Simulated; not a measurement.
## The hydrogen on a lattice site H_C in SiC (F-43m) at charge +3

Aim: the structure, spin and electronic states of H_C in SiC (F-43m) with charge +3. The model is a cell of 54 host atoms with 1 C taken out and 1 H put in.

Main program and level: unnamed code; plane-wave PAW DFT, r2SCAN; relaxation and single points of a defect supercell at fixed charge in a uniform background.

### Step 1. Starting point

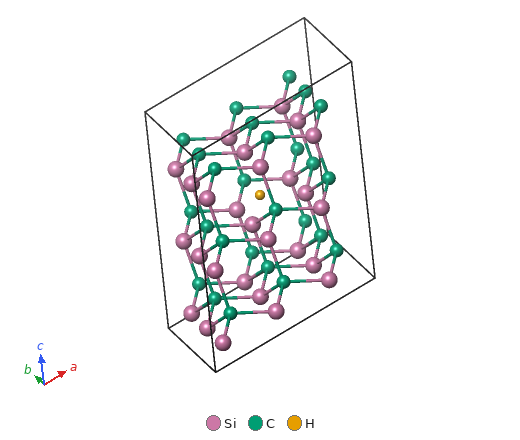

The cell as given, slightly off an axis (silicon pink, carbon teal, hydrogen orange).

The cell holds 54 atoms: 27 Si, 26 C and 1 H. Cell: a = 9.242 Å, b = 9.242 Å, c = 9.242 Å, α = 60.0°, β = 60.0°, γ = 60.0°. It derives from SiC (space group F-43m). Nearest the centre at fractional (0.417, 0.417, 0.417): H28 at 0.00 Å, Si45 at 1.89 Å, Si33 at 1.89 Å, Si29 at 1.89 Å, Si27 at 1.89 Å, C34 at 3.08 Å, C30 at 3.08 Å, C46 at 3.08 Å. The cell carries charge +3.

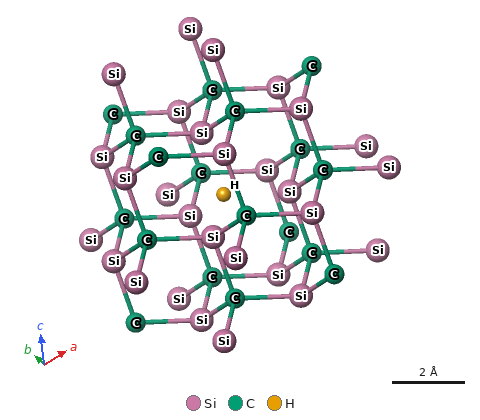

The atoms within 5 Å of the centre.

Screening for the image-charge correction: ε∞ = 7.01, ε0 = 10.34, computed on the host (DFPT, PBEsol, on the LDA cell), and a cell off the functional's own equilibrium shifts the ionic part.

The cell's shortest repeat is 9.2 Å.

### Step 2. Relaxing the atoms, r2SCAN

Random displacements of about 0.05 Å break the site symmetry at the start, so that the relaxation can reach a distorted minimum if there is one. Forces are taken on a 2×2×2 shifted mesh. The cell holds 3 electrons fewer than the neutral one, with a uniform background that keeps it neutral on the whole.

File qp3.relax/input.yaml:

```yaml
crystal:
  lattice:
    - [0.0, 6.53484224, 6.53484224]
    - [6.53484224, 0.0, 6.53484224]
    - [6.53484224, 6.53484224, 0.0]
  atoms:
    - { symbol: Si, position: [0.0, 0.0, 0.0] }
    - { symbol: C, position: [0.08333333, 0.08333333, 0.08333333] }
    - { symbol: Si, position: [0.0, 0.0, 0.33333333] }
    - { symbol: C, position: [0.08333333, 0.08333333, 0.41666667] }
    - { symbol: Si, position: [0.0, 0.0, 0.66666667] }
    - { symbol: C, position: [0.08333333, 0.08333333, 0.75] }
    - { symbol: Si, position: [0.0, 0.33333333, 0.0] }
    - { symbol: C, position: [0.08333333, 0.41666667, 0.08333333] }
    - { symbol: Si, position: [0.0, 0.33333333, 0.33333333] }
    - { symbol: C, position: [0.08333333, 0.41666667, 0.41666667] }
    - { symbol: Si, position: [0.0, 0.33333333, 0.66666667] }
    - { symbol: C, position: [0.08333333, 0.41666667, 0.75] }
    - { symbol: Si, position: [0.0, 0.66666667, 0.0] }
    - { symbol: C, position: [0.08333333, 0.75, 0.08333333] }
    - { symbol: Si, position: [0.0, 0.66666667, 0.33333333] }
    - { symbol: C, position: [0.08333333, 0.75, 0.41666667] }
    - { symbol: Si, position: [0.0, 0.66666667, 0.66666667] }
    - { symbol: C, position: [0.08333333, 0.75, 0.75] }
    - { symbol: Si, position: [0.33333333, 0.0, 0.0] }
    - { symbol: C, position: [0.41666667, 0.08333333, 0.08333333] }
    - { symbol: Si, position: [0.33333333, 0.0, 0.33333333] }
    - { symbol: C, position: [0.41666667, 0.08333333, 0.41666667] }
    - { symbol: Si, position: [0.33333333, 0.0, 0.66666667] }
    - { symbol: C, position: [0.41666667, 0.08333333, 0.75] }
    - { symbol: Si, position: [0.33333333, 0.33333333, 0.0] }
    - { symbol: C, position: [0.41666667, 0.41666667, 0.08333333] }
    - { symbol: Si, position: [0.33333333, 0.33333333, 0.33333333] }
    - { symbol: H, position: [0.41666667, 0.41666667, 0.41666667] }
    - { symbol: Si, position: [0.33333333, 0.33333333, 0.66666667] }
    - { symbol: C, position: [0.41666667, 0.41666667, 0.75] }
    - { symbol: Si, position: [0.33333333, 0.66666667, 0.0] }
    - { symbol: C, position: [0.41666667, 0.75, 0.08333333] }
    - { symbol: Si, position: [0.33333333, 0.66666667, 0.33333333] }
    - { symbol: C, position: [0.41666667, 0.75, 0.41666667] }
    - { symbol: Si, position: [0.33333333, 0.66666667, 0.66666667] }
    - { symbol: C, position: [0.41666667, 0.75, 0.75] }
    - { symbol: Si, position: [0.66666667, 0.0, 0.0] }
    - { symbol: C, position: [0.75, 0.08333333, 0.08333333] }
    - { symbol: Si, position: [0.66666667, 0.0, 0.33333333] }
    - { symbol: C, position: [0.75, 0.08333333, 0.41666667] }
    - { symbol: Si, position: [0.66666667, 0.0, 0.66666667] }
    - { symbol: C, position: [0.75, 0.08333333, 0.75] }
    - { symbol: Si, position: [0.66666667, 0.33333333, 0.0] }
    - { symbol: C, position: [0.75, 0.41666667, 0.08333333] }
    - { symbol: Si, position: [0.66666667, 0.33333333, 0.33333333] }
    - { symbol: C, position: [0.75, 0.41666667, 0.41666667] }
    - { symbol: Si, position: [0.66666667, 0.33333333, 0.66666667] }
    - { symbol: C, position: [0.75, 0.41666667, 0.75] }
    - { symbol: Si, position: [0.66666667, 0.66666667, 0.0] }
    - { symbol: C, position: [0.75, 0.75, 0.08333333] }
    - { symbol: Si, position: [0.66666667, 0.66666667, 0.33333333] }
    - { symbol: C, position: [0.75, 0.75, 0.41666667] }
    - { symbol: Si, position: [0.66666667, 0.66666667, 0.66666667] }
    - { symbol: C, position: [0.75, 0.75, 0.75] }
  host:
    repeats: [3, 3, 3]
    atoms:
      - { symbol: Si, position: [0.0, 0.0, 0.0] }
      - { symbol: C, position: [0.25, 0.25, 0.25] }
total_charge: 3
basis:
  ecutwfc: 500
  xc_grid: 2
hamiltonian:
  xc: r2scan
kpoints:
  mp_grid: { grid: [2, 2, 2], shift: [0.5, 0.5, 0.5] }
scf:
  occupations: { method: fixed }
  max_iter: 80
output:
  forces: true
  charged_corrections:
    epsilon: 7.01
    static_epsilon: 10.34
    defect_position: [0.416667, 0.416667, 0.416667]
relax:
  f_tol: 0.02
  max_steps: 80
  random_displacement: { amplitude: 0.05, seed: 8313 }
checkpoint:
  write: "../qp3.relax.run"
  compress: false
  write_wavefunctions: true
  write_every: 100000
```

The run is started by

```bash
$ dft run input.yaml --threads 4 --pin off --max-ram 7536MiB --backend cpu --events-out ev --progress --plain --runs-dir out
```

Numbers of over 12 decimals in the logs are rounded to 6 here.

Output:

```text
[... repeated set-up lines and file paths are left out, and long positions are rounded to six places ...]
Engine: dft, aarch64-unknown-linux-gnu
Pseudopotentials: kind: paw
Pseudopotential: Si, paw, valence charge 4, recommended cutoff 500 eV (meta_gga), Si.paw
Pseudopotential: C, paw, valence charge 4, recommended cutoff 500 eV (meta_gga), C.paw
Pseudopotential: H, paw, valence charge 1, recommended cutoff 500 eV (meta_gga), H.paw
Functional definition: r2SCAN
  parameter k0 = 0.174
  parameter k1 = 0.065
  parameter a1 = 4.9479
  exchange = r2scan_x(k0 = k0, k1 = k1, a1 = a1)
  correlation = r2scan_c
Crystal: 54 atoms, lattice volume = 558.130 Å³
Basis set: ecut = 500 eV, 14163 PW (Γ), exchange–correlation on 144×144×144 points (8 copies of the dense FFT grid, shifted against one another)
Bands: 159, of which v1, the nominal top of the filled ones, is band 105 counted from 1 (104 counted from 0)
Symmetry: 1 space group operations
k-points: 4 of 8 (time reversal used)
Non-local potential: Si, projectors of the file, l = 0: 2, l = 1: 2, l = 2: 2
Non-local potential: C, projectors of the file, l = 0: 2, l = 1: 2, l = 2: 1
Non-local potential: H, projectors of the file, l = 0: 2, l = 1: 1
PAW form: soft (Blöchl's): semilocal exchange-correlation on the pseudo side does not see the compensation charge
PAW frozen core: Si, regenerated for the run's functional (the file was generated under x = pbe(κ = 0.804, μ = 0.219515), c = pbe(β = 0.066725))
PAW frozen core: C, regenerated for the run's functional (the file was generated under x = pbe(κ = 0.804, μ = 0.219515), c = pbe(β = 0.066725))
PAW one-centre angular grid: Si, 302 points (default); XC on 160 Gauss nodes
PAW one-centre angular grid: C, 302 points (default); XC on 239 of its mesh's 2573 points in the sphere
PAW one-centre angular grid: H, 302 points (default); XC on 160 Gauss nodes
Initial density: superposition of atomic densities (neutral atoms scaled as one to the charged cell's electrons: chi_scale 0, normalization atom), corrected by the library's trained network
Initial wavefunctions: pseudopotential atomic-orbital guess
Functional: x = r2scan, c = r2scan; τ floored in thin density (d = 2e-4 eV/Å³)
SCF iter   1: F=—  HF=-23854.143508 eV  |F-HF|=—  |Δ(HF+E_count)|=         —  Δρ=1.87e-2  dr2=8.95e0  dr2_τ=5.36e0  ethr=1.77e-3  ⟨swp⟩=4.0  Hψ=2241  notcnv=0  defer=204
preconditioner: auto → Resta (q_TF=auto, 2.318 Å⁻¹)  ε∞=4.2  [insulator: Δε(μ)=1.325 eV  Ē_g=12.659 eV  n_scr=112 (ndim 8)  ℏωp=22.8 eV  f_vac=0.000  ε∞_Penn≈4.2]
SCF iter   2: F=—  HF=-23853.255871 eV  |F-HF|=—  |Δ(HF+E_count)|=   8.88e-1  Δρ=8.43e-3  dr2=9.75e-1  dr2_τ=2.84e-2  ethr=1.77e-3  ⟨swp⟩=3.5  Hψ=984  notcnv=0  defer=205
SCF iter   3: F=—  HF=-23853.084923 eV  |F-HF|=—  |Δ(HF+E_count)|=   1.71e-1  Δρ=3.35e-3  dr2=5.78e-2  dr2_τ=2.36e-3  ethr=4.64e-4  ⟨swp⟩=3.0  Hψ=778  notcnv=0  defer=207
SCF iter   4: F=—  HF=-23853.083529 eV  |F-HF|=—  |Δ(HF+E_count)|=   1.39e-3  Δρ=9.00e-4  dr2=1.10e-2  dr2_τ=3.77e-4  ethr=2.75e-5  ⟨swp⟩=3.0  Hψ=769  notcnv=0  defer=208
SCF iter   5: F=—  HF=-23853.082483 eV  |F-HF|=—  |Δ(HF+E_count)|=   1.05e-3  Δρ=2.16e-4  dr2=2.31e-4  dr2_τ=1.81e-5  ethr=5.24e-6  ⟨swp⟩=2.8  Hψ=826  notcnv=0  defer=208
SCF iter   6: F=—  HF=-23853.082383 eV  |F-HF|=—  |Δ(HF+E_count)|=   9.94e-5  Δρ=6.47e-5  dr2=4.50e-5  dr2_τ=2.23e-6  ethr=1.10e-7  ⟨swp⟩=2.0  Hψ=1056  notcnv=0  defer=208
SCF iter   7: F=-23853.082380 eV  HF=-23853.082381 eV  |F-HF|=3.31e-7  |Δ(HF+E_count)|=   2.91e-6  Δρ=1.59e-5  dr2=1.71e-6  dr2_τ=2.20e-7  ethr=4.76e-9  ⟨swp⟩=4.0  Hψ=1814  notcnv=0
SCF 1 converged in 7 iterations: F = -23853.082380 eV  dr2 = 1.71e-6
  greatest PAW one-centre occupation: 0.666 electrons in one spin orbital (limit 2), on the C atom at site 15 (counted from 0), in its partial waves of l = 0
relax step   1: F+E_penalty+E_count = -23853.08238023 eV  Δ(F+E_penalty+E_count) = +0.000e0 eV  max|allowed force component| = 3.159e0 eV/Å  Δτ_max = 0.0000 Å  (7 SCF iters, dr2 threshold 1.00e-5 eV, accepted)
[... the SCF cycles and remarks between the steps are left out from here to the last step ...]
relax step   2: F+E_penalty+E_count = -23856.37464716 eV  Δ(F+E_penalty+E_count) = -3.292e0 eV  max|allowed force component| = 1.593e0 eV/Å  Δτ_max = 0.1973 Å  (6 SCF iters, dr2 threshold 1.00e-4 eV, accepted)
relax step   3: F+E_penalty+E_count = -23857.19545178 eV  Δ(F+E_penalty+E_count) = -8.208e-1 eV  max|allowed force component| = 4.546e-1 eV/Å  Δτ_max = 0.1065 Å  (5 SCF iters, dr2 threshold 1.00e-4 eV, accepted)
relax step   4: F+E_penalty+E_count = -23857.24123095 eV  Δ(F+E_penalty+E_count) = -4.578e-2 eV  max|allowed force component| = 7.445e-2 eV/Å  Δτ_max = 0.0358 Å  (4 SCF iters, dr2 threshold 1.68e-5 eV, accepted)
relax step   5: F+E_penalty+E_count = -23857.24361714 eV  Δ(F+E_penalty+E_count) = -2.386e-3 eV  max|allowed force component| = 2.115e-2 eV/Å  Δτ_max = 0.0164 Å  (5 SCF iters, accepted)
relax step   6: F+E_penalty+E_count = -23857.24387760 eV  Δ(F+E_penalty+E_count) = -2.605e-4 eV  max|allowed force component| = 2.070e-2 eV/Å  Δτ_max = 0.0054 Å  (4 SCF iters, accepted)
relax step   7: F+E_penalty+E_count = -23857.24443434 eV  Δ(F+E_penalty+E_count) = -5.567e-4 eV  max|allowed force component| = 4.169e-2 eV/Å  Δτ_max = 0.0223 Å  (5 SCF iters, accepted)
relax step   8: F+E_penalty+E_count = -23857.24627728 eV  Δ(F+E_penalty+E_count) = -1.843e-3 eV  max|allowed force component| = 1.810e-1 eV/Å  Δτ_max = 0.1951 Å  (6 SCF iters, dr2 threshold 1.67e-6 eV, accepted)
relax step   9: F+E_penalty+E_count = -23857.25096511 eV  Δ(F+E_penalty+E_count) = -4.688e-3 eV  max|allowed force component| = 8.661e-2 eV/Å  Δτ_max = 0.0723 Å  (4 SCF iters, dr2 threshold 3.27e-5 eV, accepted)
relax step  10: F+E_penalty+E_count = -23857.25717365 eV  Δ(F+E_penalty+E_count) = -6.209e-3 eV  max|allowed force component| = 1.677e-2 eV/Å  Δτ_max = 0.0741 Å  (5 SCF iters, dr2 threshold 1.72e-6 eV, accepted)
iter 1 solved again at ethr=3.14e-10 eV; its pass at ethr=3.10e-3 eV (dr2=6.59e-7 eV) is discarded
SCF iter   1: F=—  HF=-23857.257174 eV  |F-HF|=—  |Δ(HF+E_count)|=         —  Δρ=1.06e-5  dr2=6.58e-7  dr2_τ=7.25e-8  ethr=3.14e-10  ⟨swp⟩=1.0  Hψ=1504  notcnv=0  defer=198
SCF iter   2: F=—  HF=-23857.257174 eV  |F-HF|=—  |Δ(HF+E_count)|=   9.42e-8  Δρ=5.59e-6  dr2=1.61e-7  dr2_τ=6.47e-9  ethr=3.13e-10  ⟨swp⟩=2.0  Hψ=762  notcnv=0  defer=198
SCF iter   3: F=-23857.257174 eV  HF=-23857.257174 eV  |F-HF|=1.64e-8  |Δ(HF+E_count)|=   1.29e-7  Δρ=1.97e-6  dr2=2.24e-8  dr2_τ=1.56e-9  ethr=4.76e-11  ⟨swp⟩=4.0  Hψ=1750  notcnv=0
SCF 11 converged in 3 iterations: F = -23857.257174 eV  dr2 = 2.24e-8
relax step  11: F+E_penalty+E_count = -23857.25717386 eV  Δ(F+E_penalty+E_count) = -2.107e-7 eV  max|allowed force component| = 1.681e-2 eV/Å  Δτ_max = 0.0000 Å  (3 SCF iters, accepted)
NSCF: frozen V_eff on 4 k-points
the band table was solved once a step of the walk had ended and its energy, with any forces and stress, was formed, with the checks that follow a solve (3760 applications of the Hamiltonian). They found nothing against the state; [...]
iter 1 solved again at ethr=1.07e-11 eV; its pass at ethr=3.10e-3 eV (dr2=2.25e-8 eV) is discarded
SCF iter   1: F=—  HF=-23857.257174 eV  |F-HF|=—  |Δ(HF+E_count)|=         —  Δρ=1.97e-6  dr2=2.24e-8  dr2_τ=1.56e-9  ethr=1.07e-11  ⟨swp⟩=1.0  Hψ=1768  notcnv=0
SCF iter   2: F=-23857.257174 eV  HF=-23857.257174 eV  |F-HF|=7.87e-9  |Δ(HF+E_count)|=   1.13e-8  Δρ=1.28e-6  dr2=9.47e-9  dr2_τ=1.16e-10  ethr=1.07e-11  ⟨swp⟩=3.0  Hψ=1384  notcnv=0
SCF 12 converged in 2 iterations: F = -23857.257174 eV  dr2 = 9.47e-9
NSCF: frozen V_eff on 4 k-points
the band table was solved once a step of the walk had ended and its energy, with any forces and stress, was formed, with the checks that follow a solve (2310 applications of the Hamiltonian). They found nothing against the state; [...]
SCF converged after 2 iterations
Free energy (F): -23857.257174 eV
Harris-Foulkes:  -23857.257174 eV  (|F-HF|=7.87e-9)
Internal energy: -23857.257174 eV  (E = F + TS)
E sigma→0 (E₀):  -23857.257174 eV
Fermi energy:    9.053414 eV
--- Per-component energies (eV) ---
  E_band       = 633.793807
  E_kinetic    = 3541.229462
  E_local      = -2899.225325  (includes V_loc(G=0)·N_el)
  E_nonlocal   = 1325.956770
  E_hartree    = 930.152719
  E_xc         = -2663.721122
  E_vxc        = -3102.024161  (∫ρ·V_xc dr)
  E_paw        = -16644.607640  (= ΣΔE_a)
  E_vpaw       = -237.745173  (= ΣTr[D̂ρ^β])
  E_aug_tail   = -0.000178  (compensation charges beyond the density's cutoff)
  E_vtau       = 145.297266  (kinetic-family band-sum trace: ∫τ·v_τ [+ j·A + Jᵃ·Aᵃ] dr)
  E_ewald      = -7444.334051
  E_core_change = -2.707808  (= ΣΔE_core)
  E_smearing   = -0.000000  (= −TS)
  E_closure    = 0.000000  (closes the sum)
  E_deformation_potential = 53.780617  (in the stress; not in F)
  Σ components = -23857.257174   (vs F -23857.257174, Δ=0.00e0)
--- Forces (eV/Å), atoms counted from 1 ---
  atom   1  Si     0.00060897     0.00514431    -0.00293685
  atom   2  C     -0.00254048    -0.00076262    -0.00057023
  [... 24 atoms left out ...]
  atom  27  Si     0.00938490     0.00603373     0.00942637
  atom  28  H     -0.00930930    -0.00969371    -0.00516624
  atom  29  Si     0.00043328    -0.00204607    -0.00564108
  atom  30  C      0.00388995     0.00756912     0.00095086
  [... 2 atoms left out ...]
  atom  33  Si    -0.00172667    -0.00473244    -0.00190621
  atom  34  C      0.00754152     0.00216811     0.00628788
  [... 5 atoms left out ...]
  atom  40  C     -0.00166595     0.00717204    -0.00264947
  [... 3 atoms left out ...]
  atom  44  C     -0.00099037    -0.00179061     0.00263364
  atom  45  Si    -0.00220363    -0.00362680    -0.00289765
  atom  46  C      0.00076692     0.00856753     0.00383748
  [... 8 atoms left out ...]
  max |Σ_I F_I| component: 1.75e-3 eV/Å
--- Charged-cell corrections in eV (Makov–Payne, q = +3.000 e, ε = 10.340) ---
  F (periodic)     = -23857.257174  (uncorrected; the corrections below are reported, never added to it)
  E_corr1          = +2.198391  (monopole, q²α_M/2εL)
  F Makov-Payne    = -23855.058783  (F + E_corr1; no measured alignment; for a localised charge, not one spread in a band: unchecked)
  no potential alignment in this run, which stands beside a crystal: run the host's input off dft write-host-input, and read the two finished runs by dft place-levels (neither reads a slab, a wire or a sheet, whose cell leaves a vacuum)
--- Band table (eV) ---
  k-point 0: bands = ["-6.7635", "-5.6872", "-5.1172", "-5.1162", [... 151 left out ...] "17.8162", "17.8170", "17.9548", "17.9563"]
  k-point 1: bands = ["-6.4116", "-6.0381", "-5.6578", "-5.4173", [... 151 left out ...] "17.7674", "17.7830", "17.9016", "17.9995"]
  [... further k-points left out ...]
--- Relaxed structure (11 steps of the walk, 11 accepted, 0 SCFs on fresh bases) ---
  F+E_penalty+E_count = -23857.25717386 eV   max|allowed force component| = 1.681e-2 eV/Å
  atoms:
    - { symbol: Si, position: [0.000290, -0.001461, 3.7811353530257485e-5] }
    - { symbol: C, position: [0.084084, 0.082300, 0.083827] }
    [... 24 atoms left out ...]
    - { symbol: Si, position: [0.326982, 0.325200, 0.326887] }
    - { symbol: H, position: [0.406339, 0.404684, 0.407383] }
    - { symbol: Si, position: [0.321511, 0.319780, 0.704334] }
    - { symbol: C, position: [0.418835, 0.417075, 0.748271] }
    [... 2 atoms left out ...]
    - { symbol: Si, position: [0.321419, 0.703160, 0.321191] }
    - { symbol: C, position: [0.418863, 0.746741, 0.418596] }
    [... 5 atoms left out ...]
    - { symbol: C, position: [0.749009, 0.081449, 0.418565] }
    [... 3 atoms left out ...]
    - { symbol: C, position: [0.749067, 0.417071, 0.082917] }
    - { symbol: Si, position: [0.705033, 0.319650, 0.321133] }
    - { symbol: C, position: [0.748569, 0.417082, 0.418575] }
    [... 8 atoms left out ...]
```

Elapsed: 3.4 min, on 4 threads of Arm Neoverse V1, shared host; peak memory 2.7 GiB.

Relaxation path:

```csv
step,energy less that of the first step (eV),largest force component (eV/Å)
1,0.0000,3.1590
2,-3.2923,1.5930
3,-4.1131,0.4546
4,-4.1589,0.0745
5,-4.1612,0.0211
6,-4.1615,0.0207
7,-4.1621,0.0417
8,-4.1639,0.1810
9,-4.1686,0.0866
10,-4.1748,0.0168
11,-4.1748,0.0168
```

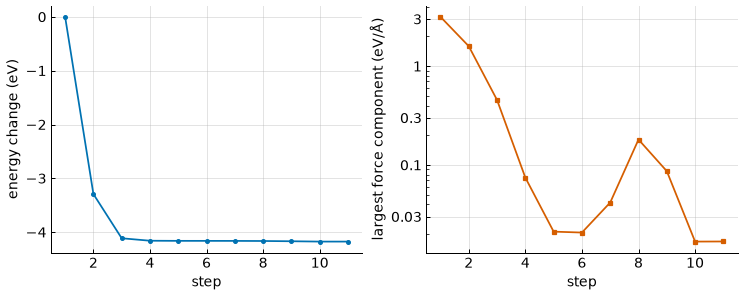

Energy and largest force along the relaxation.

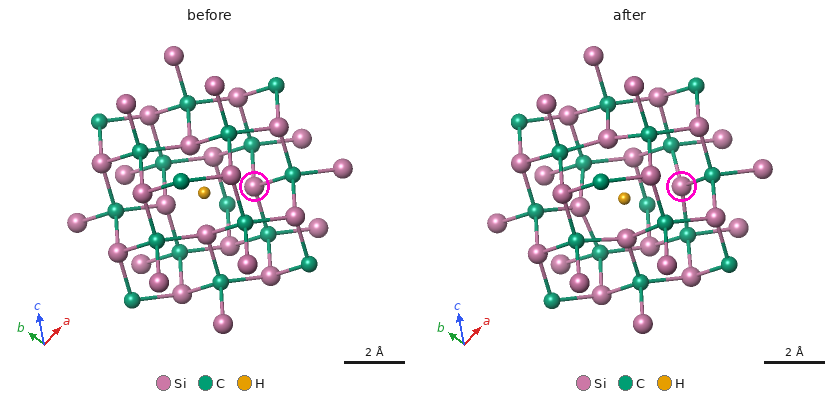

Before and after: the atoms that start within 5 Å of the centre. Si45, which moves most, is ringed if it is among them.

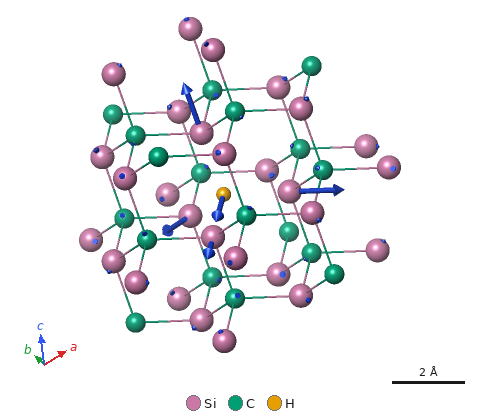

Displacements in the relaxation from the typed sites near the centre, exaggerated, the mean shift taken out; the longest in the cell stands for 0.28 Å.

The atoms that moved most (Å, from the sites as typed, ahead of the random displacement, the mean shift of all atoms taken out):

```csv
atom,dx,dy,dz,length
Si45,-0.166,0.163,0.163,0.284
Si33,0.163,-0.165,0.163,0.283
Si29,0.161,0.161,-0.164,0.280
H28,-0.135,-0.136,-0.144,0.240
Si27,-0.092,-0.092,-0.093,0.159
Si49,0.005,0.005,0.029,0.030
Si17,0.028,0.005,0.005,0.029
Si41,0.005,0.028,0.005,0.029
```

The largest force component ends at 0.0168 eV/Å, within the tolerance of 0.02 eV/Å. The energy fell by 4.17 eV, counted from the randomly displaced start.

Neighbours of H28 at the end:

```csv
atom,distance (Å)
Si27,1.806
Si29,2.252
Si33,2.263
Si45,2.265
C10,2.876
C22,2.876
C26,2.881
C12,3.079
C24,3.080
C16,3.085
C40,3.086
C32,3.091
C44,3.092
```

[end of part 1 of 2]

[Logs are printed without paths, hosts, clocks, repeated set-up lines and the standing remarks that a program may print on its own settings, such as how far it seeks lower states.]

[Hosts, paths, dates, database ids (printed as entryN), source tags and the programs' standing remarks are cut or masked in the printed files.]

[A defect's name tells the site on which it was built; relaxed atoms can leave that site.]

[For some hosts the program warned that the k-mesh of the response run may be too coarse for force constants and the static dielectric constant; such warnings are not shown here.]
